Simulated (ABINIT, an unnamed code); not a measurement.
# H4C (I-43m): G0W0 with ABINIT, start to end, part 2 of 3

Aim: the G0W0 gap of H4C (I-43m) on LDA, step by step.

ABINIT 10.8.3.22 (patched build); LDA and many-body steps on it, plane waves. Known limits of the many-body steps: not at the basis limit.

So far. Step 2 (Ground state): The gap is direct, at Γ.

## (3) Bands along the symmetry lines

Level of this step: DFT, LDA, plane waves, norm-conserving pseudopotentials (ABINIT).

The cheap functional maps the bands first; the places of the edges decide which points the dearer methods must see.

Input file run.abi:

```
acell 3*1.0 Angstrom
rprim 
  -2.478924680900 2.478924680900 2.478924680900
  2.478924680900 -2.478924680900 2.478924680900
  2.478924680900 2.478924680900 -2.478924680900
ntypat 2
znucl 1 6
natom 5
typat 1 1 1 1 2
xred 
  0.000000000000 0.000000000000 0.746312870000
  0.746312870000 0.000000000000 0.000000000000
  0.000000000000 0.746312870000 0.000000000000
  0.253687130000 0.253687130000 0.253687130000
  0.000000000000 0.000000000000 0.000000000000
pp_dirpath "pseudos"
pseudos "H.upf, C.upf"
ecut 37
iscf -2
irdden 1
kptopt 0
nkpt 50
kpt 
  0.00000000 0.00000000 0.00000000
  0.06250000 -0.06250000 0.06250000
  0.12500000 -0.12500000 0.12500000
  0.18750000 -0.18750000 0.18750000
  0.25000000 -0.25000000 0.25000000
  0.31250000 -0.31250000 0.31250000
  0.37500000 -0.37500000 0.37500000
  0.43750000 -0.43750000 0.43750000
  0.50000000 -0.50000000 0.50000000
  0.43750000 -0.43750000 0.50000000
  0.37500000 -0.37500000 0.50000000
  0.31250000 -0.31250000 0.50000000
  0.25000000 -0.25000000 0.50000000
  0.18750000 -0.18750000 0.50000000
  0.12500000 -0.12500000 0.50000000
  0.06250000 -0.06250000 0.50000000
  0.00000000 0.00000000 0.50000000
  0.00000000 0.00000000 0.43750000
  0.00000000 0.00000000 0.37500000
  0.00000000 0.00000000 0.31250000
  0.00000000 0.00000000 0.25000000
  0.00000000 0.00000000 0.18750000
  0.00000000 0.00000000 0.12500000
  0.00000000 0.00000000 0.06250000
  0.00000000 0.00000000 0.00000000
  0.03125000 0.03125000 0.03125000
  0.06250000 0.06250000 0.06250000
  0.09375000 0.09375000 0.09375000
  0.12500000 0.12500000 0.12500000
  0.15625000 0.15625000 0.15625000
  0.18750000 0.18750000 0.18750000
  0.21875000 0.21875000 0.21875000
  0.25000000 0.25000000 0.25000000
  0.28125000 0.15625000 0.28125000
  0.31250000 0.06250000 0.31250000
  0.34375000 -0.03125000 0.34375000
  0.37500000 -0.12500000 0.37500000
  0.40625000 -0.21875000 0.40625000
  0.43750000 -0.31250000 0.43750000
  0.46875000 -0.40625000 0.46875000
  0.50000000 -0.50000000 0.50000000
  0.25000000 0.25000000 0.25000000
  0.21875000 0.21875000 0.28125000
  0.18750000 0.18750000 0.31250000
  0.15625000 0.15625000 0.34375000
  0.12500000 0.12500000 0.37500000
  0.09375000 0.09375000 0.40625000
  0.06250000 0.06250000 0.43750000
  0.03125000 0.03125000 0.46875000
  -0.00000000 0.00000000 0.50000000
istwfk *1
nband 11
nbdbuf 2
tolwfr 1e-08
nstep 40
prtwf 0
prtvol 0
indata_prefix "in"
outdata_prefix "out"
tmpdata_prefix "tmp"
```

Run with:

```sh
> abinit run.abi > log
```

Numbers of over 12 decimals in the logs are rounded to 6 here.

The program printed:

```text
.Version 10.8.3.22 of ABINIT. v10.8.2 released Aug 2026.

 Symmetries : space group I-4 3 m (#217); Bravais cI (body-center cubic)
[... echo of the input left out ...]
== DATASET  1 ==================================================================
-   mpi_nproc: 1, omp_nthreads: -1 (-1 if OMP is not activated)

--- !DatasetInfo
iteration_state: {dtset: 1, }
dimensions: {natom: 5, nkpt: 50, mband: 11, nsppol: 1, nspinor: 1, nspden: 1, mpw: 4448, }
cutoff_energies: {ecut:  37.0, pawecutdg:  -1.0, }
electrons: {nelect:   8.00000000E+00, charge:   0.00000000E+00, occopt:   1.00000000E+00, tsmear:   1.00000000E-02, }

 Real(R)+Recip(G) space primitive vectors, cartesian coordinates (Bohr,Bohr^-1):
 R(1)= -4.6844887  4.6844887  4.6844887  G(1)=  0.0000000  0.1067352  0.1067352
 R(2)=  4.6844887 -4.6844887  4.6844887  G(2)=  0.1067352  0.0000000  0.1067352
 R(3)=  4.6844887  4.6844887 -4.6844887  G(3)=  0.1067352  0.1067352  0.0000000
 Unit cell volume ucvol=  4.1119383E+02 bohr^3
 Angles (23,13,12)=  1.09471221E+02  1.09471221E+02  1.09471221E+02 degrees

 getcut: wavevector=  0.0000  0.0000  0.0000  ngfft=  48  48  48
         ecut(hartree)=     37.000   => boxcut(ratio)=   2.16049

--- Pseudopotential description ------------------------------------------------
- H Generated using ONCVPSP code by D. R. Hamann
-  1.00000   1.00000  180309                  znucl, zion, pspdat
12 -1012 1 -1 1180                            pspcod,pspxc,lmax,lloc,mmax
     nproj     2     1
  pspatm : epsatm=    0.35439867
         --- l  ekb(1:nproj) -->
             0   -1.665338   -0.519510
             1   -0.275071
 pspatm: atomic psp has been read  and splines computed

- C Generated using ONCVPSP code by D. R. Hamann
-  6.00000   4.00000  180309                  znucl, zion, pspdat
12 -1012 1 -1 1234                            pspcod,pspxc,lmax,lloc,mmax
     nproj     2     2
  pspatm : epsatm=    4.35103003
         --- l  ekb(1:nproj) -->
             0    6.431505    0.400560
             1   -4.185684   -0.892924
 pspatm: atomic psp has been read  and splines computed

--------------------------------------------------------------------------------

================================================================================
 prteigrs : about to open file out_EIG
 Non-SCF case, kpt    1 (  0.00000  0.00000  0.00000), residuals and eigenvalues=
  1.42E-09  1.94E-09  4.64E-09  7.29E-09  7.84E-09  9.37E-10  4.20E-09  6.70E-09
[...]
-5.5230E-01 -2.5523E-01 -2.5523E-01 -2.5523E-01  1.2754E-02  1.9499E-01
  1.9499E-01  1.9499E-01  3.3780E-01  3.3780E-01  3.5895E-01
 Non-SCF case, kpt    2 (  0.06250 -0.06250  0.06250), residuals and eigenvalues=
  9.32E-10  7.76E-09  2.40E-09  4.34E-09  5.51E-09  1.35E-09  4.23E-09  4.89E-09
[...]
-5.5169E-01 -2.5697E-01 -2.5602E-01 -2.5602E-01  1.7723E-02  1.9243E-01
[...]
Non-SCF case, kpt   49 (  0.03125  0.03125  0.46875), residuals and eigenvalues=
[...]
-5.4373E-01 -2.8530E-01 -2.6533E-01 -2.5609E-01  8.7720E-02  1.3774E-01
  1.4702E-01  3.0232E-01  3.0964E-01  3.2036E-01  3.4397E-01
 Non-SCF case, kpt   50 ( -0.00000  0.00000  0.50000), residuals and eigenvalues=
[...]
-5.4376E-01 -2.8558E-01 -2.6510E-01 -2.5579E-01  8.6487E-02  1.3808E-01
  1.4795E-01  3.0597E-01  3.0690E-01  3.1944E-01  3.4338E-01

--- !ResultsGS
iteration_state: {dtset: 1, }
comment   : Summary of ground state results
lattice_vectors:
- [ -4.6844887,   4.6844887,   4.6844887, ]
- [  4.6844887,  -4.6844887,   4.6844887, ]
- [  4.6844887,   4.6844887,  -4.6844887, ]
lattice_lengths: [   8.11377,    8.11377,    8.11377, ]
lattice_angles: [109.471, 109.471, 109.471, ] # degrees, (23, 13, 12)
lattice_volume:   4.1119383E+02
convergence: {deltae:  0.000E+00, res2:  0.000E+00, residm:  9.903E-09, diffor:  0.000E+00, }
etotal    :  -8.35899161E+00
entropy   :   0.00000000E+00
fermie    :  -2.55225365E-01
cartesian_stress_tensor: null
pressure_GPa: null
xred      :
- [  9.1638E-20,   9.1638E-20,   7.4631E-01,  H]
- [  7.4631E-01,  -9.1638E-20,   1.2012E-17,  H]
- [ -9.1638E-20,   7.4631E-01,   1.1829E-17,  H]
- [  2.5369E-01,   2.5369E-01,   2.5369E-01,  H]
- [  0.0000E+00,   0.0000E+00,   0.0000E+00,  C]
cartesian_forces: null
force_length_stats: {min: null, max: null, mean: null, }

 Integrated electronic density in atomic spheres:
 ------------------------------------------------
 Atom  Sphere_radius  Integrated_density
[...]
================================================================================

 ----iterations are completed or convergence reached----

 Mean square residual over all n,k,spin=   44.292E-10; max=  99.033E-10
 reduced coordinates (array xred) for    5 atoms
[...]
cartesian coordinates (angstrom) at end:
    1      1.850053     1.850053    -1.850053
    2     -1.850053     1.850053     1.850053
    3      1.850053    -1.850053     1.850053
    4      0.628871     0.628871     0.628871
    5      0.000000     0.000000     0.000000
 length scales=  1.889726125908  1.889726125908  1.889726125908 bohr
              =  1.000000000000  1.000000000000  1.000000000000 angstroms
 prteigrs : about to open file out_EIG
 Eigenvalues (hartree) for nkpt=  50  k points:
 kpt#   1, nband= 11, wtk=  1.00000, kpt=  0.0000  0.0000  0.0000 (reduced coord)
[...]
kpt#   2, nband= 11, wtk=  1.00000, kpt=  0.0625 -0.0625  0.0625 (reduced coord)
[...]
kpt#   3, nband= 11, wtk=  1.00000, kpt=  0.1250 -0.1250  0.1250 (reduced coord)
[...]
kpt#  49, nband= 11, wtk=  1.00000, kpt=  0.0313  0.0313  0.4688 (reduced coord)
  -0.54373   -0.28530   -0.26533   -0.25609    0.08772    0.13774    0.14702    0.30232
   0.30964    0.32036    0.34397
 kpt#  50, nband= 11, wtk=  1.00000, kpt=  0.0000  0.0000  0.5000 (reduced coord)
  -0.54376   -0.28558   -0.26510   -0.25579    0.08649    0.13808    0.14795    0.30597
   0.30690    0.31944    0.34338

== END DATASET(S) ==============================================================
================================================================================

 -outvars: echo values of variables after computation  --------
            nband          11
             nkpt          50
          spgroup         217
 [... the other variables as echoed above ...]

 Calculation completed.
```

Numbers from this step:

```yaml
gap: 7.292 eV
k_of_the_valence_top: 0, 0, 0
k_of_the_conduction_bottom: 0, 0, 0
least_direct_gap: 7.292 eV
```

The gap is 7.292 eV, as in the run before at this level.

The electronic bands at the labelled points (eV, zero at the top of the highest filled band; v1 is the highest filled band, c1 the lowest empty one):

| point | v4 | v3 | v2 | v1 | c1 | c2 | c3 | c4 |
| --- | --- | --- | --- | --- | --- | --- | --- | --- |
| Γ | -8.08 | 0.00 | 0.00 | 0.00 | 7.29 | 12.25 | 12.25 | 12.25 |
| H | -7.69 | -0.58 | -0.58 | -0.58 | 10.41 | 10.41 | 13.38 | 13.38 |
| N | -7.85 | -0.83 | -0.27 | -0.02 | 9.30 | 10.70 | 10.97 | 15.27 |
| Γ | -8.08 | 0.00 | 0.00 | 0.00 | 7.29 | 12.25 | 12.25 | 12.25 |
| P | -7.83 | -0.43 | -0.43 | -0.43 | 10.46 | 10.46 | 10.46 | 13.10 |
| H | -7.69 | -0.58 | -0.58 | -0.58 | 10.41 | 10.41 | 13.38 | 13.38 |
| jump to P | -7.83 | -0.43 | -0.43 | -0.43 | 10.46 | 10.46 | 10.46 | 13.10 |
| N | -7.85 | -0.83 | -0.27 | -0.02 | 9.30 | 10.70 | 10.97 | 15.27 |

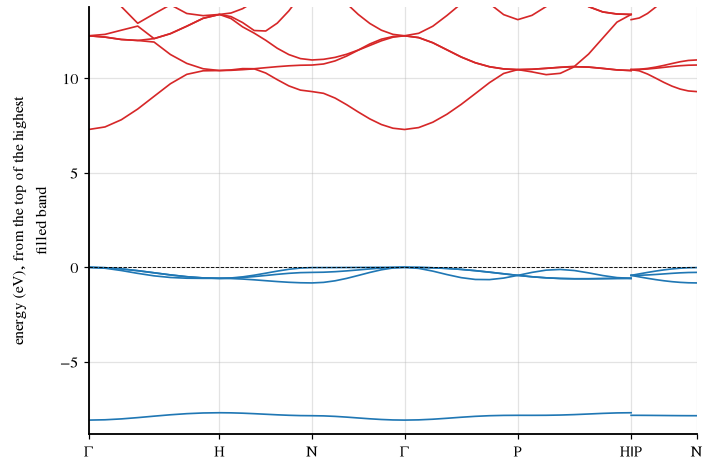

Electronic bands along the path; lines of filled and empty bands in two colours.

## (4) Empty states on the mesh, 4×4×4 mesh, 37 bands

The sums over transitions need many empty states on a uniform mesh; this step solves for them.

Input file run.abi:

```
acell 3*1.0 Angstrom
rprim 
  -2.478924680900 2.478924680900 2.478924680900
  2.478924680900 -2.478924680900 2.478924680900
  2.478924680900 2.478924680900 -2.478924680900
ntypat 2
znucl 1 6
natom 5
typat 1 1 1 1 2
xred 
  0.000000000000 0.000000000000 0.746312870000
  0.746312870000 0.000000000000 0.000000000000
  0.000000000000 0.746312870000 0.000000000000
  0.253687130000 0.253687130000 0.253687130000
  0.000000000000 0.000000000000 0.000000000000
pp_dirpath "pseudos"
pseudos "H.upf, C.upf"
ecut 37
ngkpt 4 4 4
nshiftk 1
shiftk 0 0 0
kptopt 1
chksymbreak 0
iscf -2
irdden 1
istwfk *1
nband 37
nbdbuf 4
tolwfr 1e-09
nstep 60
prtvol 0
indata_prefix "in"
outdata_prefix "out"
tmpdata_prefix "tmp"
```

Run with:

```sh
> abinit run.abi > log
```

The program printed:

```text
.Version 10.8.3.22 of ABINIT. v10.8.2 released Aug 2026.

 Symmetries : space group I-4 3 m (#217); Bravais cI (body-center cubic)
[... echo of the input left out ...]
== DATASET  1 ==================================================================
-   mpi_nproc: 1, omp_nthreads: -1 (-1 if OMP is not activated)

--- !DatasetInfo
iteration_state: {dtset: 1, }
dimensions: {natom: 5, nkpt: 8, mband: 37, nsppol: 1, nspinor: 1, nspden: 1, mpw: 4434, }
cutoff_energies: {ecut:  37.0, pawecutdg:  -1.0, }
electrons: {nelect:   8.00000000E+00, charge:   0.00000000E+00, occopt:   1.00000000E+00, tsmear:   1.00000000E-02, }

 Real(R)+Recip(G) space primitive vectors, cartesian coordinates (Bohr,Bohr^-1):
 R(1)= -4.6844887  4.6844887  4.6844887  G(1)=  0.0000000  0.1067352  0.1067352
 R(2)=  4.6844887 -4.6844887  4.6844887  G(2)=  0.1067352  0.0000000  0.1067352
 R(3)=  4.6844887  4.6844887 -4.6844887  G(3)=  0.1067352  0.1067352  0.0000000
 Unit cell volume ucvol=  4.1119383E+02 bohr^3
 Angles (23,13,12)=  1.09471221E+02  1.09471221E+02  1.09471221E+02 degrees

 getcut: wavevector=  0.0000  0.0000  0.0000  ngfft=  48  48  48
         ecut(hartree)=     37.000   => boxcut(ratio)=   2.16049

--- Pseudopotential description ------------------------------------------------
- H Generated using ONCVPSP code by D. R. Hamann
-  1.00000   1.00000  180309                  znucl, zion, pspdat
12 -1012 1 -1 1180                            pspcod,pspxc,lmax,lloc,mmax
     nproj     2     1
  pspatm : epsatm=    0.35439867
         --- l  ekb(1:nproj) -->
             0   -1.665338   -0.519510
             1   -0.275071
 pspatm: atomic psp has been read  and splines computed

- C Generated using ONCVPSP code by D. R. Hamann
-  6.00000   4.00000  180309                  znucl, zion, pspdat
12 -1012 1 -1 1234                            pspcod,pspxc,lmax,lloc,mmax
     nproj     2     2
  pspatm : epsatm=    4.35103003
         --- l  ekb(1:nproj) -->
             0    6.431505    0.400560
             1   -4.185684   -0.892924
 pspatm: atomic psp has been read  and splines computed

--------------------------------------------------------------------------------

================================================================================
 prteigrs : about to open file out_EIG
 Non-SCF case, kpt    1 (  0.00000  0.00000  0.00000), residuals and eigenvalues=
  3.53E-10  1.35E-10  7.18E-10  8.62E-10  1.74E-10  1.52E-10  2.16E-10  3.50E-10
  7.18E-11  1.82E-10  4.76E-11  7.80E-11  1.62E-10  3.79E-10  4.45E-10  7.73E-10
  1.89E-10  7.52E-10  5.91E-10  9.44E-11  2.58E-10  8.41E-10  9.06E-11  1.03E-10
[...]
8.82E-10  7.62E-10  1.67E-10  1.77E-05  7.72E-05
 -5.5230E-01 -2.5523E-01 -2.5523E-01 -2.5523E-01  1.2754E-02  1.9499E-01
  1.9499E-01  1.9499E-01  3.3780E-01  3.3780E-01  3.5895E-01  3.5895E-01
  3.5895E-01  5.1773E-01  5.1773E-01  5.1773E-01  5.9036E-01  6.7893E-01
  6.7893E-01  7.4308E-01  7.4308E-01  7.4308E-01  8.8537E-01  9.1486E-01
  9.1486E-01  9.1486E-01  1.0488E+00  1.1601E+00  1.1601E+00  1.1601E+00
  1.1634E+00  1.1634E+00  1.1634E+00  1.1735E+00  1.1735E+00  1.2210E+00
  1.2210E+00
 prteigrs : prtvol=0 or 1, do not print more k-points.

--- !ResultsGS
iteration_state: {dtset: 1, }
comment   : Summary of ground state results
lattice_vectors:
- [ -4.6844887,   4.6844887,   4.6844887, ]
- [  4.6844887,  -4.6844887,   4.6844887, ]
- [  4.6844887,   4.6844887,  -4.6844887, ]
lattice_lengths: [   8.11377,    8.11377,    8.11377, ]
lattice_angles: [109.471, 109.471, 109.471, ] # degrees, (23, 13, 12)
lattice_volume:   4.1119383E+02
convergence: {deltae:  0.000E+00, res2:  0.000E+00, residm:  9.720E-10, diffor:  0.000E+00, }
etotal    :  -8.35899161E+00
entropy   :   0.00000000E+00
fermie    :  -2.55225365E-01
cartesian_stress_tensor: null
pressure_GPa: null
xred      :
- [  9.1638E-20,   9.1638E-20,   7.4631E-01,  H]
- [  7.4631E-01,  -9.1638E-20,   1.2012E-17,  H]
- [ -9.1638E-20,   7.4631E-01,   1.1829E-17,  H]
- [  2.5369E-01,   2.5369E-01,   2.5369E-01,  H]
- [  0.0000E+00,   0.0000E+00,   0.0000E+00,  C]
cartesian_forces: null
force_length_stats: {min: null, max: null, mean: null, }

 Integrated electronic density in atomic spheres:
 ------------------------------------------------
 Atom  Sphere_radius  Integrated_density
[...]
================================================================================

 ----iterations are completed or convergence reached----

 Mean square residual over all n,k,spin=   39.269E-11; max=  97.197E-11
 reduced coordinates (array xred) for    5 atoms
[...]
0.253687130000      0.253687130000      0.253687130000
       0.000000000000      0.000000000000      0.000000000000

 cartesian coordinates (angstrom) at end:
    1      1.850053     1.850053    -1.850053
    2     -1.850053     1.850053     1.850053
    3      1.850053    -1.850053     1.850053
    4      0.628871     0.628871     0.628871
    5      0.000000     0.000000     0.000000
 length scales=  1.889726125908  1.889726125908  1.889726125908 bohr
              =  1.000000000000  1.000000000000  1.000000000000 angstroms
 prteigrs : about to open file out_EIG
 Eigenvalues (hartree) for nkpt=   8  k points:
 kpt#   1, nband= 37, wtk=  0.01563, kpt=  0.0000  0.0000  0.0000 (reduced coord)
[...]
0.59036    0.67893    0.67893    0.74308    0.74308    0.74308    0.88537    0.91486
   0.91486    0.91486    1.04885    1.16010    1.16010    1.16010    1.16338    1.16338
   1.16338    1.17351    1.17351    1.22097    1.22097
 prteigrs : prtvol=0 or 1, do not print more k-points.

== END DATASET(S) ==============================================================
================================================================================

 -outvars: echo values of variables after computation  --------
            nband          37
             nkpt           8
          spgroup         217
 [... the other variables as echoed above ...]

 Calculation completed.
```

Numbers from this step:

* gap: 7.292 eV
* k of the valence top: 0, 0, 0
* k of the conduction bottom: 0, 0, 0
* least direct gap: 7.292 eV
* k points computed: 8
* lowest point of the top converged band, above the valence top: 34.81 eV

On this mesh the gap is 7.292 eV.

## (5) Screening, 4×4×4 mesh, 33 bands, screening to 98 eV

The RPA dielectric matrix is built and inverted for each q.

This step: RPA screening on LDA, plane waves, norm-conserving pseudopotentials.

run.abi: that of step 4 with these lines changed.

```diff
@@ -23,10 +23,11 @@
 chksymbreak 0
-iscf -2
-irdden 1
 istwfk *1
-nband 37
-nbdbuf 4
-tolwfr 1e-09
-nstep 60
-prtvol 0
+occopt 1
+irdwfk 1
+optdriver 3
+nband 33
+ecuteps 3.6
+inclvkb 2
+awtr 1
+symchi 1
 indata_prefix "in"
```

Run with:

```sh
> abinit run.abi > log
```

The program printed:

```text
.Version 10.8.3.22 of ABINIT. v10.8.2 released Aug 2026.

 Symmetries : space group I-4 3 m (#217); Bravais cI (body-center cubic)
[... echo of the input left out ...]
== DATASET  1 ==================================================================
-   mpi_nproc: 1, omp_nthreads: -1 (-1 if OMP is not activated)

--- !DatasetInfo
iteration_state: {dtset: 1, }
dimensions: {natom: 5, nkpt: 8, mband: 33, nsppol: 1, nspinor: 1, nspden: 1, mpw: 4434, }
cutoff_energies: {ecut:  37.0, pawecutdg:  -1.0, }
electrons: {nelect:   8.00000000E+00, charge:   0.00000000E+00, occopt:   1.00000000E+00, tsmear:   1.00000000E-02, }

 SCREENING: Calculation of the susceptibility and dielectric matrices

 Based on a program developped by R.W. Godby, V. Olevano, G. Onida, and L. Reining.
 Incorporated in ABINIT by V. Olevano, G.-M. Rignanese, and M. Torrent.
.Using double precision arithmetic ; gwpc =  8

[... cell and pseudopotentials left out ...]
--------------------------------------------------------------------------------

 ==== K-mesh for the wavefunctions ====
 Number of points in the irreducible wedge :     8
[... list of points left out ...]
 Together with 24 symmetry operations and time-reversal symmetry
 yields    64 points in the full Brillouin Zone.

 ==== Q-mesh for the screening function ====
 Number of points in the irreducible wedge :     8
[... list of points left out ...]
 Together with 24 symmetry operations and time-reversal symmetry
 yields    64 points in the full Brillouin Zone.

 setmesh: FFT mesh size selected  =    24x   24x   24
          total number of points  =        13824

 vcoul_init : cutoff-mode = AUXILIARY_FUNCTION
 q-points for optical limit:   1
     1)      0.000010    0.000020    0.000030

- screening: taking advantage of time-reversal symmetry
- Maximum band index for partially occupied states nbvw = 4
- Remaining bands to be divided among processors   nbcw = 29
- Number of bands treated by each node ~29

 Number of electrons calculated from density =    8.0000; Expected =    8.0000
 average of density, n =  0.019456
 r_s =    2.3065
 omega_plasma =   13.4548 [eV]

 calculating chi0 at frequencies [eV] :
  1    0.000000E+00    0.000000E+00
  2    0.000000E+00    1.345480E+01

--------------------------------------------------------------------------------
  q-point number  1        q = ( 0.000000, 0.000000, 0.000000) [r.l.u.]
--------------------------------------------------------------------------------
[... chi0 elements left out ...]
 For q-point:  0.000010 0.000020 0.000030
  dielectric constant =   1.6092
  dielectric constant without local fields =   1.8116

  Average fulfillment of the sum rule on Im[epsilon] for q-point    1 :     55.13  [%]
[... wings left out ...]
  q-point number  2        q = ( 0.250000, 0.000000, 0.000000) [r.l.u.]
--------------------------------------------------------------------------------
[... chi0 elements left out ...]
  Average fulfillment of the sum rule on Im[epsilon] for q-point    2 :     76.12  [%]

 [... 6 further q-points ...]
```

This step gave:

```
ε∞ with local fields, on this mesh, along the program's q direction : 1.609
the same without local fields                                       : 1.812
plasma frequency                                                    : 13.45 eV
plane waves in the screening matrix                                 : 141
```

Local fields lower ε∞ by 11 %.

(Part 2 of 3 ends here.)

[Paths, hosts, dates, memory and timing lines, banners, echoed tables and standing remarks are left out of the program output.]

[Logs are printed without paths, hosts, clocks, repeated set-up lines and the standing remarks that a program may print on its own settings, such as how far it seeks lower states.]

[Runs of the session that timed out or met a known fault of the program may be left out.]

[Hosts, paths, dates, database ids (printed as entryN), source tags and the programs' standing remarks are cut or masked in the printed files.]

[G0W0 gaps are taken among the corrected bands and points alone; a level outside them can change the order at an edge.]

[Where the unnamed code stands beside ABINIT at settings called matched, ABINIT's density can come from a denser mesh and the files from another edition; pairs whose starting gaps differed by over 0.03 eV were left out, so agreement reads better than it is.]
